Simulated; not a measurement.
# Phonon branches of Cu

Copper (Cu) in the cubic space group Fm3̄m, a = 3.563 Å. Frequencies computed with PBEsol by density-functional perturbation theory on 4 × 4 × 4 wavevectors, at the computed lattice constants. The density of states is smoothed a little.

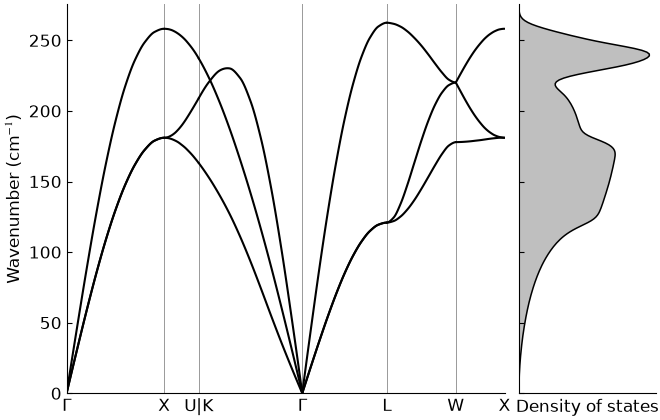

**What do the slopes of the acoustic branches at Γ tell?** The slopes of the acoustic branches next to Γ give speeds of sound towards X of 3.1 km/s for the two transverse waves and 4.6 km/s for the longitudinal one.

**Which of the acoustic branches coincide along a line from Γ?** Along Γ–X, for example, the two lowest branches coincide: they are the transverse acoustic pair, which reaches 181 cm⁻¹ at X.

**What is the highest frequency on the path, in cm⁻¹ and in meV?** 262 cm⁻¹, which is 32.5 meV.

**How many atoms does the primitive cell hold, judging by the number of branches?** One: there are 3 branches, three for each atom.

Cost of the run (DFPT phonons, PBEsol, Cu, 1 atom, k-mesh 24×24×24, cutoff 420 eV, q-mesh 4×4×4): 5 min of wall time on 4 threads of Arm Neoverse V2, shared host.
